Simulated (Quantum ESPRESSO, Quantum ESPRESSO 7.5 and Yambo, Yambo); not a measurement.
# AlAs (F-43m): G0W0 on several meshes in Yambo

Aim: the GW shift of AlAs (F-43m) against the k mesh.

Calculated with Quantum ESPRESSO 7.5 and Yambo 5.3.0; PBE and many-body steps on it, plane waves.

## 1. Set-up

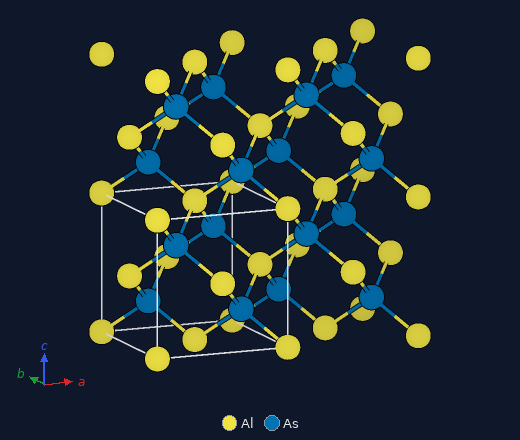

The cell as given, slightly off an axis (aluminium yellow, arsenic blue). 2×1×2 cells are drawn. This picture shows the conventional cell, with its axes. Bonds to atoms that aren't drawn are left out. Some periodic images of atoms are drawn too.

Structure file:

```cif
data_structure
_symmetry_space_group_name_H-M 'F-43m'
_symmetry_Int_Tables_number 216
_cell_length_a 5.6608
_cell_length_b 5.6608
_cell_length_c 5.6608
_cell_angle_alpha 90.000
_cell_angle_beta 90.000
_cell_angle_gamma 90.000
_cell_volume 181.40
loop_
_atom_site_label
_atom_site_type_symbol
_atom_site_symmetry_multiplicity
_atom_site_Wyckoff_symbol
_atom_site_fract_x
_atom_site_fract_y
_atom_site_fract_z
_atom_site_occupancy
Al1 Al 4 a 0.00000 0.00000 0.00000 1
As1 As 4 d 0.25000 0.25000 0.75000 1
```

The cell and positions come from the Crystallography Open Database and are kept as given unless a step says otherwise.

## 2. Empty states on the mesh, 4×4×4 mesh, 548 bands

This step: Quantum ESPRESSO 7.5; DFT, PBE, plane waves, norm-conserving pseudopotentials.

The sums over transitions need many empty states on a uniform mesh; this step solves for them.

The input, pw.in:

```
&control
  calculation = 'nscf'
  prefix = 'x'
  outdir = 'o'
  pseudo_dir = 'pseudo'
/
&system
  ibrav = 0
  nat = 2
  ntyp = 2
  ecutwfc = 100.0
  nbnd = 548
  force_symmorphic = .true.
/
&electrons
  conv_thr = 1e-9
  electron_maxstep = 80
  diago_full_acc = .true.
  diago_thr_init = 5e-6
/
ATOMIC_SPECIES
  Al 26.982 Al.upf
  As 74.922 As.upf
CELL_PARAMETERS angstrom
  0.0000000000 2.8304000000 2.8304000000
  2.8304000000 0.0000000000 2.8304000000
  2.8304000000 2.8304000000 -0.0000000000
ATOMIC_POSITIONS crystal
  Al 0.0000000000 0.0000000000 0.0000000000
  As 0.2500000000 0.2500000000 0.2500000000
K_POINTS automatic
  4 4 4 0 0 0
```

Started as:

```bash
$ OMP_NUM_THREADS=1 mpirun -n 8 pw.x -nk 4 -in pw.in > pw.out
```

What it wrote:

```text
Program PWSCF v.7.5 starts

     This program is part of the open-source Quantum ESPRESSO suite
     for quantum simulation of materials; please cite
         "P. Giannozzi et al., J. Phys.:Condens. Matter 21 395502 (2009);
         "P. Giannozzi et al., J. Phys.:Condens. Matter 29 465901 (2017);
         "P. Giannozzi et al., J. Chem. Phys. 152 154105 (2020);
     in publications or presentations arising from this work. More details at

     Atomic positions and unit cell read from directory:
     o/x.save/

     Message from routine setup:
[...]
67.3176  69.4646  69.4646  69.7698  70.2946  70.2946  71.7273  72.7774
     [... 57 further rows ...]
   291.5269 291.8487 291.8487 291.9771 292.0881 292.2195 292.2195 293.0667
   293.5069 293.5069 293.5665 293.8593

          k = 0.3536 0.0000 0.0000 (  5105 PWs)   bands (ev):

     [... further k-points ...]

     highest occupied, lowest unoccupied level (ev):     6.9991    8.4373

     XML data file, pseudopotentials, collected wavefunctions

=------------------------------------------------------------------------------=
   JOB DONE.
=------------------------------------------------------------------------------=
```

Elapsed: 1.9 min, on 8 MPI ranks of Arm Neoverse V1, shared host; peak memory 1.7 GiB.

This step gave:

```
gap                                                           : 1.438 eV
k of the valence top                                          : 0, 0, 0
k of the conduction bottom                                    : 0, -0.5, -0.5
least direct gap                                              : 2.050 eV
k points computed                                             : 8
lowest point of the top converged band, above the valence top : 286.8602 eV
```

On this mesh the gap is 1.438 eV.

The density comes from a self-consistent run that is not shown.

## 3. Conversion and set-up

This step: Yambo 5.3.0; conversion and set-up on PBE, plane waves, norm-conserving pseudopotentials.

The states are converted to the many-body program's format and the q mesh is built.

Started as:

```bash
$ (cd o/x.save; p2y > p2y.log; mv SAVE ../..); yambo > setup.log
```

What it wrote:

```text
 Yambo, version 5.3.0

 [02] CORE Variables Setup
 =========================

  [02.01] Unit cells
  ==================

  Cell kind             :  FCC
  Atoms in the cell     :  Al  As
  number of Al atoms    :  1
  number of As atoms    :  1

  List of atomic masses
  Mass of Al    :  26.98200
  Mass of As    :  74.92200

  List of atomic coordinates    : [cc]
  Al1       :  0.000000  0.000000  0.000000  order 1
  As1       :  2.674340  2.674340  2.674340  order 2

  Alat factors          :  5.348681  5.348681  5.348681 [a.u.]
  Direct lattice volume :  306.0343 [a.u.]
[...]
==========================================

 IBZ Q-points                                      :   8
 BZ  Q-points                                      :   64

 K/Q-points units:
 rlu = crystal or reduced units; cc = cartesian coordinates; iku = interal k-units

 Q [1]          [rlu]:  0.000000  0.000000  0.000000
 Q [2]          [rlu]:  0.81056E-17  0.81056E-17  0.25000
 Q [3]          [rlu]: -0.16211E-16 -0.16211E-16 -0.50000
[...]
Q [7]          [rlu]:  0.19445E-16 -0.50000     -0.50000
 Q [8]          [rlu]:  0.250000 -0.500000 -0.250000

  [03.01] X indexes
  =================

   [03.01.01] Sigma indexes
   ========================

 [06] Game Over & Game summary
```

## 4. 4×4×4

G0W0 replaces the xc potential by the self-energy, built once from these orbitals. Only a window of levels is corrected, while the sums run over the empty bands that the input names.

This step: G0W0 on PBE, plane waves, norm-conserving pseudopotentials.

The input, gw2.in:

```
HF_and_locXC
gw0
dyson
ppa
em1d
rim_cut
RandQpts= 1000000
RandGvec= 1 RL
EXXRLvcs= 100 Ry
VXCRLvcs= 400 Ry
Chimod= "HARTREE"
% BndsRnXp
 1 | 231 |
%
NGsBlkXp= 17 Ry
% LongDrXp
 1 | 1 | 1 |
%
% GbndRnge
 1 | 231 |
%
DysSolver= "n"
ExtendOut
PPAPntXp= 27.21138 eV
% QPkrange
 1 | 1 | 12 | 15 |
 7 | 7 | 12 | 15 |
%
```

Started as:

```bash
$ OMP_NUM_THREADS=1 mpirun -n 8 yambo -F gw2.in -J gw2 -C gw2 > gw2.log
```

What it wrote:

```text
 Yambo, version 5.3.0

 [02] CORE Variables Setup
 =========================

  [... cell, symmetries and grids as in the set-up ...]

  [02.05] Energies & Occupations
  ==============================

  [X] === General ===
  [X] Electronic Temperature                        :  0.000000  0.000000 [eV K]
  [X] Bosonic    Temperature                        :  0.000000  0.000000 [eV K]
  [X] Finite Temperature mode                       : no
  [X] El. density                                   :  0.57332E+24 [cm-3]
  [X] Fermi Level                                   :  6.999082 [eV]

  [X] === Gaps and Widths ===
  [X] Conduction Band Min                           :  1.438227 [eV]
  [X] Valence Band Max                              :  0.000000 [eV]
  [X] Filled Bands                                  :  13
  [X] Empty Bands                                   :    14   548
  [X] Direct Gap                                    :  2.050208 [eV]
  [X] Direct Gap localized at k                     :  1
  [X] Indirect Gap                                  :  1.438227 [eV]
  [X] Indirect Gap between kpts                     :   1   7
  [X] Last valence band width                       :  2.822586 [eV]
  [X] 1st conduction band width                     :  2.893526 [eV]

 [03] Transferred momenta grid and indexing
 ==========================================

 IBZ Q-points                                      :   8
 BZ  Q-points                                      :   64

 K/Q-points units:
 rlu = crystal or reduced units; cc = cartesian coordinates; iku = interal k-units

 Q [1]          [rlu]:  0.000000  0.000000  0.000000
 Q [2]          [rlu]:  0.81056E-17  0.81056E-17  0.25000
 Q [3]          [rlu]: -0.16211E-16 -0.16211E-16 -0.50000
 Q [4]          [rlu]: -0.97223E-17  0.25000      0.25000
 Q [5]          [rlu]:  0.15221E-16  0.25000      0.50000
 Q [6]          [rlu]: -0.71722E-16  0.25000     -0.25000
 Q [7]          [rlu]:  0.19445E-16 -0.50000     -0.50000
 Q [8]          [rlu]:  0.250000 -0.500000 -0.250000

 [04] Coloumb potential Random Integration (RIM)
 ===============================================

  [04.01] RIM initialization
  ==========================

  * Diagonal components only detected *

  8 x (sBL volume)        :  0.101316 [a.u.]
  sBZ random points       :  1000000
  Points outside the sBZ  :   7968281
  RL volume               :  0.810531 [a.u.]
  Integrated volume       :  0.813757 [a.u.]

  [04.02] RIM integrals
  =====================

  Gamma point sphere radius             :  0.084562 [a.u.]
  Points outside the sphere             :   800476
  [Int_sBZ(q=0) 1/q^2]*(Vol_sBZ)^(-1/3) =:  7.776341
                                 should be <:  7.795600

  Summary of Coulomb integrals for non-metallic bands |Q|[au] RIM/Bare

  Q [1] 0.100000E-4 0.997530 * Q [2] 0.254334 1.068862
  Q [4] 0.293679 1.067204 * Q [6] 0.415325 1.029264
  Q [5] 0.487012 1.022872 * Q [3] 0.508667 1.020326
  Q [7] 0.587358 1.017560 * Q [8] 0.656687 1.014592

 [WARNING] [Xp] User bands 1-231 break level degeneracy

 [05] Dipoles
 ============

  [05.01] Setup: observables and procedures
  =========================================

 [06] Dynamic Dielectric Matrix (PPA)
 ====================================

 [SLK-Inversion]  Pools        :  2
 [SLK-Inversion]  BLACS grid   :  2  2

 [WR./gw2//ndb.pp]---------------------------------------------------------------
  Brillouin Zone Q/K grids (IBZ/BZ)                :    8   64    8   64
  RL vectors                                       :   6183 [WF]
  Coulomb cutoff potential                         : none
  Electronic Temperature                           :  0.000000 [K]
  Bosonic    Temperature                           :  0.000000 [K]
  PPA    diel. fun.  energies                      : Perdew, Burke & Ernzerhof(X)+Perdew, Burke & Ernzerhof(C)
  wavefunctions                                    : Perdew, Burke & Ernzerhof(X)+Perdew, Burke & Ernzerhof(C)
  Global Gauge                                     : length
  X matrix size                                    :   387
  X band range                                     :    1  231
  X e/h energy range                               : -1.000000 -1.000000 [eV]
  X Time ordering                                  : R
  X Hxc Kernel                                     : HARTREE
  X Drude frequency                                :  0.000000  0.000000
  X poles                                          :  100.0000 [o/o]
  RL vectors in the sum                            :   6183
  [r,Vnl] included                                 : yes
  Field direction                                  :  0.577350E-5  0.577350E-5  0.577350E-5
  BZ energy Double Grid                            : no
  BZ energy DbGd points                            : 0
  BZ Q point size factor                           : -1.000000
  X Optical Averaged directions                    : none

 [07] Local Exchange-Correlation + Non-Local Fock
 ================================================

 [VXC] Plane waves :   41151
 [EXS] Plane waves :   5161

 QP @ state[ 1 ] K range:  1  1
 QP @ state[ 1 ] b range:  12  15
 QP @ state[ 2 ] K range:   7   7
 QP @ state[ 2 ] b range:  12  15

 [xc] Functional : Perdew, Burke & Ernzerhof(X)+Perdew, Burke & Ernzerhof(C)
 [xc] LIBXC used to calculate xc functional
  PP Number of Atomic Species                      :  2
  NLCC RL compoments                               :   41151
  PP Number of Atomic Species                      :  2
  NLCC RL compoments                               :   41151

 [xc] E_xc :  -24.76065 [Ha]
      E_xc :  -49.52129 [Ry]

  Local XC kind (lXC) : Perdew, Burke & Ernzerhof(X)+Perdew, Burke & Ernzerhof(C)
  Non-Local XC kind (nlXC) : Hartree-Fock

  Corrections @ K [1] :  [eV]
 <12|nlXC|12> = -14.93173  0.10953E-16 <12|lXC|12> = -13.05898 -0.23602E-16
 <13|nlXC|13> = -14.93154  0.15509E-16 <13|lXC|13> = -13.05898  0.000000
 <14|nlXC|14> = -7.748134  0.15376E-17 <14|lXC|14> = -11.86046 -0.18882E-15
 <15|nlXC|15> = -5.132719 -0.23305E-17 <15|lXC|15> = -9.566490  0.23602E-16

  Corrections @ K [7] :  [eV]
 <12|nlXC|12> = -14.37572  0.18527E-16 <12|lXC|12> = -11.61168  0.47204E-16
 <13|nlXC|13> = -14.37584  0.14087E-16 <13|lXC|13> = -11.61168 -0.11801E-15
 <14|nlXC|14> = -4.804412 -0.44542E-17 <14|lXC|14> = -8.425286  0.000000
 <15|nlXC|15> = -5.313114 -0.30158E-17 <15|lXC|15> = -9.143182 -0.47204E-16

 [08] Dyson equation: Newton solver
 ==================================

  [08.01] G0W0 (W PPA)
  ====================

  [  GW  ] Bands range     :    1  231
  [GW/PPA] G damping       :  0.100000 [eV]

  QP @ state[ 1 ] K range:  1  1
  QP @ state[ 1 ] b range:  12  15
  QP @ state[ 2 ] K range:   7   7
  QP @ state[ 2 ] b range:  12  15

   Sc/G bands                                       :    1  231
   Sc/G damping                                     :  0.100000 ev
   Sc bands terminator                              : no
   Sx RL components                                 :   5161

   QP @ state[ 1 ] K range                          :  1  1
   QP @ state[ 1 ] b range                          :  12  15
   QP @ state[ 2 ] K range                          :   7   7
   QP @ state[ 2 ] b range                          :  12  15
   GF energies kind                                 : Perdew, Burke & Ernzerhof(X)+Perdew, Burke & Ernzerhof(C)
   GF WF`s kind                                     : Perdew, Burke & Ernzerhof(X)+Perdew, Burke & Ernzerhof(C)
   Xs energies kind                                 : Perdew, Burke & Ernzerhof(X)+Perdew, Burke & Ernzerhof(C)
   Xs WF`s kind                                     : Perdew, Burke & Ernzerhof(X)+Perdew, Burke & Ernzerhof(C)

 [11] Game Over & Game summary
```

This step gave:

| Property | Result |
| --- | --- |
| G0W0 gap on the points computed | 2.048 eV |
| starting gap on the mesh | 1.438 eV |
| k of the valence top | 0, 0, 0 |
| k of the conduction bottom | 0, -0.5, -0.5 |
| least direct G0W0 gap on the computed points | 2.845 eV |
| Z at the valence top | 0.7873 |
| Z at the conduction bottom | 0.8044 |

The gap on the mesh goes from 1.44 eV to 2.05 eV, a correction of +0.61 eV.

## 5. Empty states on the mesh, 2×2×2 mesh, 231 bands

This step: Quantum ESPRESSO 7.5; DFT, PBE, plane waves, norm-conserving pseudopotentials.

pw.in: that of step 2 with these lines changed.

```diff
@@ -11,3 +11,3 @@
   ecutwfc = 100.0
-  nbnd = 548
+  nbnd = 231
   force_symmorphic = .true.
@@ -31,2 +31,2 @@
 K_POINTS automatic
-  4 4 4 0 0 0
+  2 2 2 0 0 0
```

Started as:

```bash
$ OMP_NUM_THREADS=1 mpirun -n 8 pw.x -nk 4 -in pw.in > pw.out
```

What it wrote:

```text
[banner, memory and clock lines left out]
Program PWSCF v.7.5 starts

     Atomic positions and unit cell read from directory:
     o/x.save/

     Message from routine setup:
     using ibrav=0 with symmetry is DISCOURAGED, use correct ibrav instead

     Message from routine divide_et_impera:
     suboptimal parallelization: some nodes have no k-points

     bravais-lattice index     =            0
     lattice parameter (alat)  =       7.5642  a.u.
     unit-cell volume          =     306.0343 (a.u.)^3
     number of atoms/cell      =            2
[...]
[... 17 further rows ...]
[...]
157.2771 157.9521 158.8391 158.8391 159.3755 159.3755 160.2785

          k =-0.7071 0.0000 0.0000 (  5138 PWs)   bands (ev):

  -176.9881-120.3709-120.3709-120.3709 -27.3885 -27.3858 -27.3858 -27.3777
[...]
69.2501  71.6749  72.0638  72.0638  72.1623  74.8431  74.8730  75.7250
     [... 17 further rows ...]
   154.2466 154.6080 155.5576 156.1841 156.5335 156.5335 156.6327 157.4446
   157.4446 157.9835 158.6144 158.6291 158.9694 158.9694 162.2884

     highest occupied, lowest unoccupied level (ev):     6.9991    8.4373

     XML data file, pseudopotentials, collected wavefunctions
```

Run time: 9.5 s. Hardware: 8 MPI ranks; peak memory 0.7 GiB; 68 s of CPU time.

Numbers from this step:

```yaml
gap: 1.438 eV
k_of_the_valence_top: 0, 0, 0
k_of_the_conduction_bottom: 0, -0.5, -0.5
least_direct_gap: 2.050 eV
k_points_computed: 3
lowest_point_of_the_top_converged_band_above_the_valence_top: 153.2794 eV
```

On this mesh the gap is 1.438 eV.

(Continued in part 2 of 2.)

[Paths, hosts, dates, memory and timing lines, banners, echoed tables and standing remarks are left out of the program output.]

[Logs are printed without paths, hosts, clocks, repeated set-up lines and the standing remarks that a program may print on its own settings, such as how far it seeks lower states.]

[Runs of the session that timed out or met a known fault of the program may be left out.]

[Hosts, paths, dates, database ids (printed as entryN), source tags and the programs' standing remarks are cut or masked in the printed files.]
